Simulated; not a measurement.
# Zn_Si in SiO2 (P3_121), charge −2

How does the lattice of SiO2 (P3_121) respond to Zn_Si at charge −2, and which states lie at the filling edge? The model is a cell of 72 host atoms with 1 Si taken out and 1 Zn put in.

Method: plane-wave PAW DFT, r2SCAN; relaxation and single points of a defect supercell at fixed charge in a uniform background.

### 1. Starting point

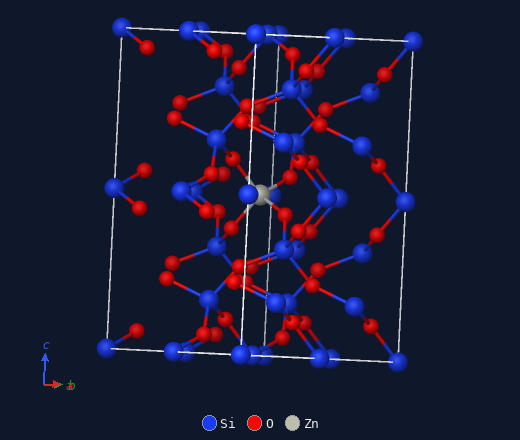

Start, viewed slightly off an axis; silicon blue, oxygen red, zinc light grey. Bonds to atoms that aren't drawn are left out. Some periodic images of atoms are drawn too.

The cell holds 72 atoms: 23 Si, 48 O and 1 Zn. Cell: a = 9.842 Å, b = 9.842 Å, c = 10.833 Å, α = 90.0°, β = 90.0°, γ = 120.0°. It derives from SiO2 (space group P3_121). Nearest the centre at fractional (0.266, 0.266, 0.500): Zn10 at 0.00 Å, O9 at 1.61 Å, O14 at 1.61 Å, O16 at 1.62 Å, O4 at 1.62 Å, Si30 at 3.06 Å, Si38 at 3.06 Å, Si12 at 3.06 Å. The cell carries charge −2.

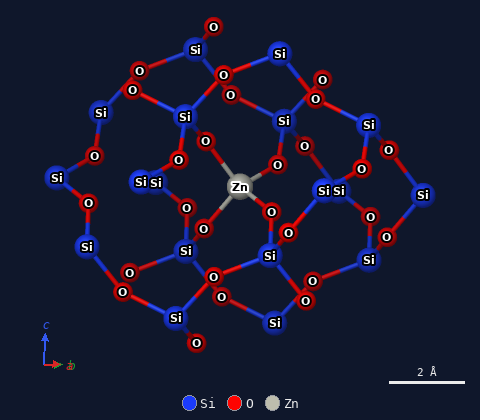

The atoms within 5 Å of the centre.

Structure file:

```xyz
72
Lattice="9.8422 0.0000 0.0000 -4.9211 8.5236 0.0000 0.0000 0.0000 10.8331" Properties=species:S:1:pos:R:3 pbc="T T T"
Si    1.3066    2.2631    0.0000
Si   -1.1539    1.9987    3.6110
Si    2.3079    0.0000    1.8055
O     0.3072    1.7610    4.2497
O     0.7818    3.6474    0.6387
O    -1.0891    3.1152    2.4442
O     1.3715    1.1466    1.1668
O     3.2424    0.6144    2.9723
O     2.7678    2.5008    4.7778
Zn    1.3066    2.2631    5.4165
Si   -1.1539    1.9987    9.0276
Si    2.3079    0.0000    7.2220
O     0.3072    1.7610    9.6663
O     0.7818    3.6474    6.0552
O    -1.0891    3.1152    7.8608
O     1.3715    1.1466    6.5833
O     3.2424    0.6144    8.3889
O     2.7678    2.5008   10.1944
Si   -1.1539    6.5249    0.0000
Si   -3.6145    6.2605    3.6110
Si   -0.1527    4.2618    1.8055
O    -2.1533    6.0228    4.2497
O    -1.6787    7.9092    0.6387
O    -3.5496    7.3770    2.4442
O    -1.0891    5.4084    1.1668
O     0.7818    4.8762    2.9723
O     0.3072    6.7626    4.7778
Si   -1.1539    6.5249    5.4165
Si   -3.6145    6.2605    9.0276
Si   -0.1527    4.2618    7.2220
O    -2.1533    6.0228    9.6663
O    -1.6787    7.9092    6.0552
O    -3.5496    7.3770    7.8608
O    -1.0891    5.4084    6.5833
O     0.7818    4.8762    8.3889
O     0.3072    6.7626   10.1944
Si    6.2277    2.2631    0.0000
Si    3.7672    1.9987    3.6110
Si    7.2290    0.0000    1.8055
O     5.2283    1.7610    4.2497
O     5.7029    3.6474    0.6387
O     3.8320    3.1152    2.4442
O     6.2926    1.1466    1.1668
O     8.1635    0.6144    2.9723
O     7.6889    2.5008    4.7778
Si    6.2277    2.2631    5.4165
Si    3.7672    1.9987    9.0276
Si    7.2290    0.0000    7.2220
O     5.2283    1.7610    9.6663
O     5.7029    3.6474    6.0552
O     3.8320    3.1152    7.8608
O     6.2926    1.1466    6.5833
O     8.1635    0.6144    8.3889
O     7.6889    2.5008   10.1944
Si    3.7672    6.5249    0.0000
Si    1.3066    6.2605    3.6110
Si    4.7684    4.2618    1.8055
O     2.7678    6.0228    4.2497
O     3.2424    7.9092    0.6387
O     1.3715    7.3770    2.4442
O     3.8320    5.4084    1.1668
O     5.7029    4.8762    2.9723
O     5.2283    6.7626    4.7778
Si    3.7672    6.5249    5.4165
Si    1.3066    6.2605    9.0276
Si    4.7684    4.2618    7.2220
O     2.7678    6.0228    9.6663
O     3.2424    7.9092    6.0552
O     1.3715    7.3770    7.8608
O     3.8320    5.4084    6.5833
O     5.7029    4.8762    8.3889
O     5.2283    6.7626   10.1944
```

Known beforehand: the electronic dielectric constant, (2.49, 2.49, 2.52), and the static one, (4.64, 4.64, 4.86), computed on the host (DFPT, PBEsol, on the r2SCAN cell), and a cell off the functional's own equilibrium shifts the ionic part.

The cell's shortest repeat is 9.8 Å.

### 2. Relaxing the atoms, r2SCAN

Each atom starts 0.05 Å or so off its site in a random direction: a symmetric start keeps its symmetry, and would miss off-centre moves and Jahn–Teller distortions. Forces are taken at one point at (¼, ¼, ¼). The cell holds 2 electrons more than the neutral one, with a uniform background that keeps it neutral on the whole.

qm2.relax/input.yaml

```yaml
crystal:
  lattice:
    - [4.92110207, 0.0, 0.0]
    - [-2.46055103, 4.2617994, 0.0]
    - [0.0, 0.0, 5.41653476]
  atoms:
    - { symbol: Si, position: [0.53102872, 0.53102872, 0.0] }
    - { symbol: Si, position: [0.0, 0.46897128, 0.66666667] }
    - { symbol: Si, position: [0.46897128, 0.0, 0.33333333] }
    - { symbol: O, position: [0.26903805, 0.413213, 0.78458424] }
    - { symbol: O, position: [0.586787, 0.85582505, 0.11791757] }
    - { symbol: O, position: [0.14417495, 0.73096195, 0.4512509] }
    - { symbol: O, position: [0.413213, 0.26903805, 0.21541576] }
    - { symbol: O, position: [0.73096195, 0.14417495, 0.5487491] }
    - { symbol: O, position: [0.85582505, 0.586787, 0.88208243] }
  supercell: [2, 2, 2]
  defects: [{ substitution: { at: 9, symbol: Zn } }]
total_charge: -2
basis:
  ecutwfc: 500
  xc_grid: 2
hamiltonian:
  xc: r2scan
  pseudopotentials: { kind: paw, paw: { folder: soft_1 } }
kpoints:
  mp_grid: { grid: [1, 1, 1], shift: [0.25, 0.25, 0.25] }
scf:
  occupations: { method: fixed }
  max_iter: 100
output:
  forces: true
  charged_corrections: { epsilon: [2.49, 2.49, 2.52], static_epsilon: [4.64, 4.64, 4.86] }
relax:
  f_tol: 0.02
  max_steps: 80
  random_displacement: { amplitude: 0.05, seed: 6927 }
checkpoint:
  write: "../qm2.relax.run"
  compress: false
  write_wavefunctions: true
  write_every: 100000
```

The run is started by

```
dft run input.yaml --threads 4 --pin off --max-ram 15073MiB --backend cpu --events-out ev --progress --plain --runs-dir out
```

Numbers of over 12 decimals in the logs are rounded to 6 here.

The log of the run:

```text
[... repeated set-up lines and file paths are left out, and long positions are rounded to six places ...]
Engine: dft, x86_64-unknown-linux-gnu
Pseudopotentials: kind: paw
Pseudopotential: Si, paw, valence charge 4, recommended cutoff 500 eV (meta_gga), soft_1/Si.paw
Pseudopotential: O, paw, valence charge 6, recommended cutoff 500 eV (meta_gga), soft_1/O.paw
Pseudopotential: Zn, paw, valence charge 12, recommended cutoff 500 eV (meta_gga), soft_1/Zn.paw
Functional definition: r2SCAN
  parameter k0 = 0.174
  parameter k1 = 0.065
  parameter a1 = 4.9479
  exchange = r2scan_x(k0 = k0, k1 = k1, a1 = a1)
  correlation = r2scan_c
Crystal: 72 atoms, lattice volume = 908.797 Å³
Basis set: ecut = 500 eV, 23025 PW (Γ), exchange–correlation on 144×144×160 points (8 copies of the dense FFT grid, shifted against one another)
Bands: 269, of which v1, the nominal top of the filled ones, is band 197 counted from 1 (196 counted from 0)
Symmetry: 1 space group operations
k-points: 1
Non-local potential: Si, projectors of the file, l = 0: 2, l = 1: 2, l = 2: 1
Non-local potential: O, projectors of the file, l = 0: 2, l = 1: 2, l = 2: 1
Non-local potential: Zn, projectors of the file, l = 0: 2, l = 1: 2, l = 2: 3, l = 3: 1
PAW form: soft (Blöchl's): semilocal exchange-correlation on the pseudo side does not see the compensation charge
PAW frozen core: Si, regenerated for the run's functional (the file was generated under x = pbe(κ = 0.804, μ = 0.219515), c = pbe(β = 0.066725))
PAW frozen core: O, regenerated for the run's functional (the file was generated under x = pbe(κ = 0.804, μ = 0.219515), c = pbe(β = 0.066725))
PAW frozen core: Zn, regenerated for the run's functional (the file was generated under x = pbe(κ = 0.804, μ = 0.219515), c = pbe(β = 0.066725))
PAW one-centre angular grid: Si, 302 points (default); XC on 160 Gauss nodes
PAW one-centre angular grid: O, 302 points (default); XC on 160 Gauss nodes
PAW one-centre angular grid: Zn, 590 points (default); XC on 160 Gauss nodes
Initial density: superposition of atomic densities (chi_scale 0.1, normalization cell, long waves kept (reshape's long-wave potential 0.40 eV rms))
Initial wavefunctions: pseudopotential atomic-orbital guess
Functional: x = r2scan, c = r2scan; τ floored in thin density (d = 2e-4 eV/Å³)
SCF iter   1: F=—  HF=-45414.024038 eV  |F-HF|=—  |Δ(HF+E_count)|=         —  Δρ=1.26e-1  dr2=1.43e2  dr2_τ=1.56e1  ethr=3.10e-3  ⟨swp⟩=5.0  Hψ=985  notcnv=0  defer=69
preconditioner: auto → Resta (q_TF=auto, 2.374 Å⁻¹)  ε∞=2.6  [insulator: Δε(μ)=8.101 eV  Ē_g=19.230 eV  n_scr=212 (ndim 8)  ℏωp=24.4 eV  f_vac=0.006  ε∞_Penn≈2.6]
SCF iter   2: F=—  HF=-45381.154171 eV  |F-HF|=—  |Δ(HF+E_count)|=    3.29e1  Δρ=4.36e-2  dr2=1.11e1  dr2_τ=2.57e0  ethr=3.10e-3  ⟨swp⟩=3.0  Hψ=631  notcnv=0  defer=69
SCF iter   3: F=—  HF=-45382.893128 eV  |F-HF|=—  |Δ(HF+E_count)|=    1.74e0  Δρ=2.16e-2  dr2=2.97e0  dr2_τ=1.69e-1  ethr=2.82e-3  ⟨swp⟩=3.0  Hψ=389  notcnv=0  defer=69
SCF iter   4: F=—  HF=-45383.413598 eV  |F-HF|=—  |Δ(HF+E_count)|=   5.20e-1  Δρ=1.31e-2  dr2=8.97e-1  dr2_τ=9.47e-3  ethr=7.54e-4  ⟨swp⟩=3.0  Hψ=440  notcnv=0  defer=70
SCF iter   5: F=—  HF=-45383.146171 eV  |F-HF|=—  |Δ(HF+E_count)|=   2.67e-1  Δρ=2.07e-3  dr2=3.13e-2  dr2_τ=3.16e-3  ethr=2.28e-4  ⟨swp⟩=3.0  Hψ=379  notcnv=0  defer=70
SCF iter   6: F=—  HF=-45383.156626 eV  |F-HF|=—  |Δ(HF+E_count)|=   1.05e-2  Δρ=6.44e-4  dr2=3.34e-3  dr2_τ=3.40e-4  ethr=7.95e-6  ⟨swp⟩=3.0  Hψ=443  notcnv=0  defer=70
SCF iter   7: F=—  HF=-45383.158511 eV  |F-HF|=—  |Δ(HF+E_count)|=   1.89e-3  Δρ=2.88e-4  dr2=5.21e-4  dr2_τ=5.65e-5  ethr=8.47e-7  ⟨swp⟩=2.0  Hψ=391  notcnv=0  defer=70
SCF iter   8: F=—  HF=-45383.158810 eV  |F-HF|=—  |Δ(HF+E_count)|=   2.99e-4  Δρ=1.24e-4  dr2=9.48e-5  dr2_τ=5.15e-6  ethr=1.32e-7  ⟨swp⟩=3.0  Hψ=361  notcnv=0  defer=70
SCF iter   9: F=-45383.158814 eV  HF=-45383.158820 eV  |F-HF|=6.23e-6  |Δ(HF+E_count)|=   1.03e-5  Δρ=3.42e-5  dr2=8.54e-6  dr2_τ=8.56e-7  ethr=2.54e-9  ⟨swp⟩=4.0  Hψ=1032  notcnv=0
SCF 1 converged in 9 iterations: F = -45383.158814 eV  dr2 = 8.54e-6
  greatest PAW one-centre occupation: 0.989 electrons in one spin orbital (limit 2), on the Zn atom at site 9 (counted from 0), in its partial waves of l = 2
relax step   1: F+E_penalty+E_count = -45383.15881420 eV  Δ(F+E_penalty+E_count) = +0.000e0 eV  max|allowed force component| = 1.137e1 eV/Å  Δτ_max = 0.0000 Å  (9 SCF iters, dr2 threshold 1.00e-5 eV, accepted)
[... the SCF cycles and remarks between the steps are left out from here to the last step ...]
relax step   2: F+E_penalty+E_count = -45389.08464174 eV  Δ(F+E_penalty+E_count) = -5.926e0 eV  max|allowed force component| = 5.572e0 eV/Å  Δτ_max = 0.1328 Å  (6 SCF iters, dr2 threshold 1.00e-4 eV, accepted)
relax step   3: F+E_penalty+E_count = -45392.17143072 eV  Δ(F+E_penalty+E_count) = -3.087e0 eV  max|allowed force component| = 9.307e-1 eV/Å  Δτ_max = 0.1851 Å  (7 SCF iters, dr2 threshold 1.00e-4 eV, accepted)
relax step   4: F+E_penalty+E_count = -45392.72752449 eV  Δ(F+E_penalty+E_count) = -5.561e-1 eV  max|allowed force component| = 4.859e-1 eV/Å  Δτ_max = 0.2000 Å  (7 SCF iters, dr2 threshold 5.41e-5 eV, accepted)
relax step   5: F+E_penalty+E_count = -45392.75934500 eV  Δ(F+E_penalty+E_count) = -3.182e-2 eV  max|allowed force component| = 5.191e-1 eV/Å  Δτ_max = 0.1263 Å  (7 SCF iters, dr2 threshold 1.48e-5 eV, accepted)
relax step   6: F+E_penalty+E_count = -45392.84227870 eV  Δ(F+E_penalty+E_count) = -8.293e-2 eV  max|allowed force component| = 1.402e-1 eV/Å  Δτ_max = 0.1209 Å  (7 SCF iters, dr2 threshold 7.34e-5 eV, accepted)
relax step   7: F+E_penalty+E_count = -45392.84717225 eV  Δ(F+E_penalty+E_count) = -4.894e-3 eV  max|allowed force component| = 2.915e-2 eV/Å  Δτ_max = 0.0141 Å  (7 SCF iters, dr2 threshold 1.43e-6 eV, accepted)
relax step   8: F+E_penalty+E_count = -45392.84752956 eV  Δ(F+E_penalty+E_count) = -3.573e-4 eV  max|allowed force component| = 3.159e-2 eV/Å  Δτ_max = 0.0067 Å  (7 SCF iters, accepted)
SCF iter   1: F=—  HF=-45392.846850 eV  |F-HF|=—  |Δ(HF+E_count)|=         —  Δρ=1.33e-4  dr2=1.63e-4  dr2_τ=1.51e-3  ethr=2.97e-7  ⟨swp⟩=4.0  Hψ=534  notcnv=0  defer=70
SCF iter   2: F=—  HF=-45392.846911 eV  |F-HF|=—  |Δ(HF+E_count)|=   6.06e-5  Δρ=8.08e-5  dr2=5.82e-5  dr2_τ=1.80e-6  ethr=4.13e-8  ⟨swp⟩=2.0  Hψ=454  notcnv=0  defer=70
SCF iter   3: F=—  HF=-45392.847645 eV  |F-HF|=—  |Δ(HF+E_count)|=   7.34e-4  Δρ=3.35e-5  dr2=6.52e-6  dr2_τ=1.24e-6  ethr=1.48e-8  ⟨swp⟩=2.0  Hψ=375  notcnv=0  defer=68
SCF iter   4: F=—  HF=-45392.847644 eV  |F-HF|=—  |Δ(HF+E_count)|=   6.26e-7  Δρ=1.22e-5  dr2=7.70e-7  dr2_τ=7.99e-8  ethr=1.65e-9  ⟨swp⟩=2.0  Hψ=359  notcnv=0  defer=68
SCF iter   5: F=—  HF=-45392.847645 eV  |F-HF|=—  |Δ(HF+E_count)|=   2.22e-7  Δρ=4.59e-6  dr2=1.51e-7  dr2_τ=2.11e-8  ethr=1.95e-10  ⟨swp⟩=2.0  Hψ=375  notcnv=0  defer=68
SCF iter   6: F=-45392.847645 eV  HF=-45392.847645 eV  |F-HF|=2.17e-8  |Δ(HF+E_count)|=   1.73e-8  Δρ=2.31e-6  dr2=2.83e-8  dr2_τ=2.73e-9  ethr=2.54e-11  ⟨swp⟩=5.0  Hψ=924  notcnv=0
SCF 9 converged in 6 iterations: F = -45392.847645 eV  dr2 = 2.83e-8
relax step   9: F+E_penalty+E_count = -45392.84764460 eV  Δ(F+E_penalty+E_count) = -1.150e-4 eV  max|allowed force component| = 6.347e-3 eV/Å  Δτ_max = 0.0015 Å  (6 SCF iters, accepted)
NSCF: frozen V_eff on 1 k-points
the band table was solved once a step of the walk had ended and its energy, with any forces and stress, was formed, with the checks that follow a solve (1473 applications of the Hamiltonian). They found nothing against the state; [...]
iter 1 solved again at ethr=7.20e-12 eV; its pass at ethr=3.10e-3 eV (dr2=2.84e-8 eV) is discarded
SCF iter   1: F=—  HF=-45392.847645 eV  |F-HF|=—  |Δ(HF+E_count)|=         —  Δρ=2.31e-6  dr2=2.83e-8  dr2_τ=2.73e-9  ethr=7.20e-12  ⟨swp⟩=1.0  Hψ=749  notcnv=0
SCF iter   2: F=-45392.847645 eV  HF=-45392.847645 eV  |F-HF|=2.92e-9  |Δ(HF+E_count)|=   4.98e-9  Δρ=9.36e-7  dr2=4.91e-9  dr2_τ=2.87e-10  ethr=7.18e-12  ⟨swp⟩=4.0  Hψ=728  notcnv=0
SCF 10 converged in 2 iterations: F = -45392.847645 eV  dr2 = 4.91e-9
NSCF: frozen V_eff on 1 k-points
the band table was solved once a step of the walk had ended and its energy, with any forces and stress, was formed, with the checks that follow a solve (941 applications of the Hamiltonian). They found nothing against the state; [...]
SCF converged after 2 iterations
Free energy (F): -45392.847645 eV
Harris-Foulkes:  -45392.847645 eV  (|F-HF|=2.92e-9)
Internal energy: -45392.847645 eV  (E = F + TS)
E sigma→0 (E₀):  -45392.847645 eV
Fermi energy:    3.784075 eV
--- Per-component energies (eV) ---
  E_band       = -1881.490475
  E_kinetic    = 9522.281344
  E_local      = -25704.536011  (includes V_loc(G=0)·N_el)
  E_nonlocal   = 3810.011826
  E_hartree    = 9528.299959
  E_xc         = -4755.136404
  E_vxc        = -6245.906028  (∫ρ·V_xc dr)
  E_paw        = -21805.967875  (= ΣΔE_a)
  E_vpaw       = -2710.283102  (= ΣTr[D̂ρ^β])
  E_aug_tail   = 0.013613  (compensation charges beyond the density's cutoff)
  E_vtau       = 390.326407  (kinetic-family band-sum trace: ∫τ·v_τ [+ j·A + Jᵃ·Aᵃ] dr)
  E_ewald      = -15984.340343
  E_core_change = -3.473752  (= ΣΔE_core)
  E_smearing   = -0.000000  (= −TS)
  E_closure    = 0.000000  (closes the sum)
  E_deformation_potential = -23.664809  (in the stress; not in F)
  Σ components = -45392.847645   (vs F -45392.847645, Δ=0.00e0)
--- Forces (eV/Å), atoms counted from 1 ---
  atom   1  Si    -0.00007403    -0.00043248    -0.00053516
  atom   2  Si     0.00184507     0.00054862     0.00414310
  [... 1 atom left out ...]
  atom   4  O     -0.00104550    -0.00010236    -0.00308669
  [... 4 atoms left out ...]
  atom   9  O      0.00018810    -0.00091861    -0.00277433
  atom  10  Zn     0.00056361     0.00104928     0.00049758
  [... 1 atom left out ...]
  atom  12  Si    -0.00093182     0.00252783    -0.00352583
  [... 1 atom left out ...]
  atom  14  O     -0.00096635     0.00012137     0.00260326
  [... 1 atom left out ...]
  atom  16  O      0.00141349    -0.00128739     0.00259933
  [... 13 atoms left out ...]
  atom  30  Si     0.00010042     0.00132039    -0.00582686
  [... 1 atom left out ...]
  atom  32  O     -0.00013735    -0.00046885     0.00008391
  [... 5 atoms left out ...]
  atom  38  Si     0.00172267     0.00082387     0.00610267
  [... 34 atoms left out ...]
  max |Σ_I F_I| component: 2.53e-3 eV/Å
--- Charged-cell corrections in eV (Makov–Payne, q = -2.000 e, ε = [4.640, 4.640, 4.860]) ---
  F (periodic)     = -45392.847645  (uncorrected; the corrections below are reported, never added to it)
  E_corr1          = +1.791898  (monopole, q²α_M/2ε̄L, of the cell on which ε is isotropic)
  F Makov-Payne    = -45391.055747  (F + E_corr1; no measured alignment; for a localised charge, not one spread in a band: unchecked)
  no potential alignment in this run, which stands beside a crystal: run the host's input off dft write-host-input, and read the two finished runs by dft place-levels (neither reads a slab, a wire or a sheet, whose cell leaves a vacuum)
--- Band table (eV) ---
  k-point 0: bands = ["-18.3767", "-18.2054", "-18.1709", "-18.1360", [... 261 left out ...] "14.9192", "14.9655", "15.0131", "15.0653"]
--- Relaxed structure (9 steps of the walk, 9 accepted, 0 SCFs on fresh bases) ---
  F+E_penalty+E_count = -45392.84764460 eV   max|allowed force component| = 6.347e-3 eV/Å
  atoms:
    - { symbol: Si, position: [0.269107, 0.270055, -0.000443] }
    - { symbol: Si, position: [0.008484, 0.225225, 0.328014] }
    [... 1 atom left out ...]
    - { symbol: O, position: [0.144258, 0.193634, 0.361094] }
    [... 4 atoms left out ...]
    - { symbol: O, position: [0.479758, 0.308126, 0.452872] }
    - { symbol: Zn, position: [0.282650, 0.283592, 0.499571] }
    [... 1 atom left out ...]
    - { symbol: Si, position: [0.224268, 0.009401, 0.671098] }
    [... 1 atom left out ...]
    - { symbol: O, position: [0.307203, 0.480686, 0.546324] }
    [... 1 atom left out ...]
    - { symbol: O, position: [0.192645, 0.145157, 0.638027] }
    [... 13 atoms left out ...]
    - { symbol: Si, position: [0.235754, 0.516833, 0.661412] }
    [... 1 atom left out ...]
    - { symbol: O, position: [0.283571, 0.943079, 0.556062] }
    [... 5 atoms left out ...]
    - { symbol: Si, position: [0.515888, 0.236738, 0.337734] }
    [... 34 atoms left out ...]
```

Wall time 3.3 min (4 threads of Intel Xeon Platinum 8259CL at 2.50GHz (Skylake/Cascade Lake), shared host); peak memory 2.3 GiB; 12 min of CPU time.

Relaxation path:

```tsv
step	energy less that of the first step (eV)	largest force component (eV/Å)
1	0.0000	11.3700
2	-5.9258	5.5719
3	-9.0126	0.9307
4	-9.5687	0.4859
5	-9.6005	0.5191
6	-9.6835	0.1402
7	-9.6884	0.0291
8	-9.6887	0.0316
9	-9.6888	0.0063
```

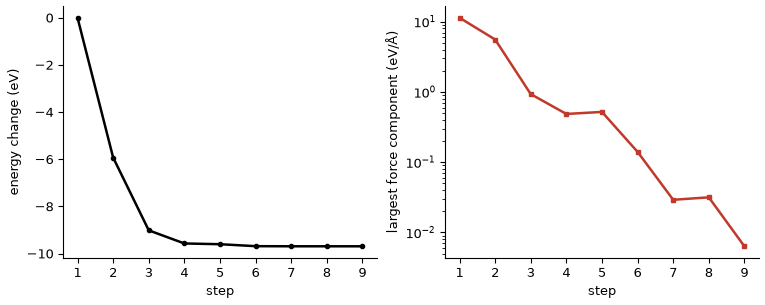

Energy and largest force along the relaxation.

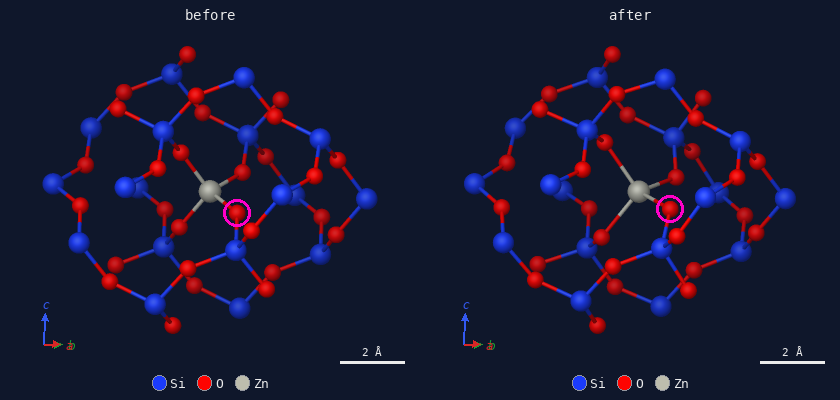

Before and after: the atoms that start within 5 Å of the centre. O9, which moves most, is ringed if it is among them.

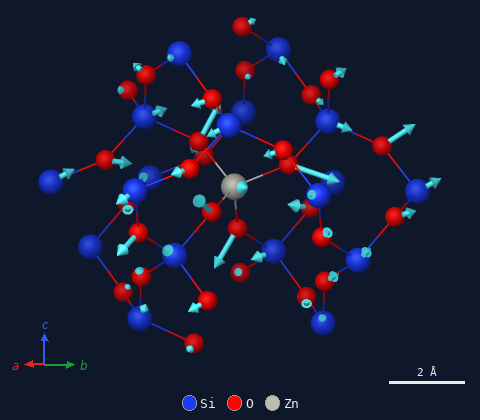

Displacements in the relaxation from the typed sites near the centre, exaggerated, the mean shift taken out; the longest in the cell stands for 0.48 Å.

The atoms that moved most (Å, from the sites as typed, ahead of the random displacement, the mean shift of all atoms taken out):

```tsv
atom	dx	dy	dz	length
O9	0.445	0.123	0.133	0.481
O14	-0.116	0.447	-0.132	0.480
O4	0.167	-0.114	-0.333	0.390
O16	-0.182	0.088	0.333	0.390
O40	0.260	-0.031	-0.181	0.318
O34	-0.157	0.210	0.181	0.318
O45	0.191	-0.079	0.026	0.209
O32	-0.164	0.126	-0.027	0.208
```

The largest force component ends at 0.0063 eV/Å, within the tolerance of 0.02 eV/Å. The energy fell by 9.69 eV, counted from the randomly displaced start.

Neighbours of Zn10 at the end:

```tsv
atom	distance (Å)
O14	1.900
O9	1.900
O4	1.919
O16	1.919
Si12	3.085
Si2	3.085
Si38	3.101
Si30	3.101
```

(Continued in part 2 of 2.)

[Logs are printed without paths, hosts, clocks, repeated set-up lines and the standing remarks that a program may print on its own settings, such as how far it seeks lower states.]

[Hosts, paths, dates, database ids (printed as entryN), source tags and the programs' standing remarks are cut or masked in the printed files.]

[A defect's name tells the site on which it was built; relaxed atoms can leave that site.]

[For some hosts the program warned that the k-mesh of the response run may be too coarse for force constants and the static dielectric constant; such warnings are not shown here.]
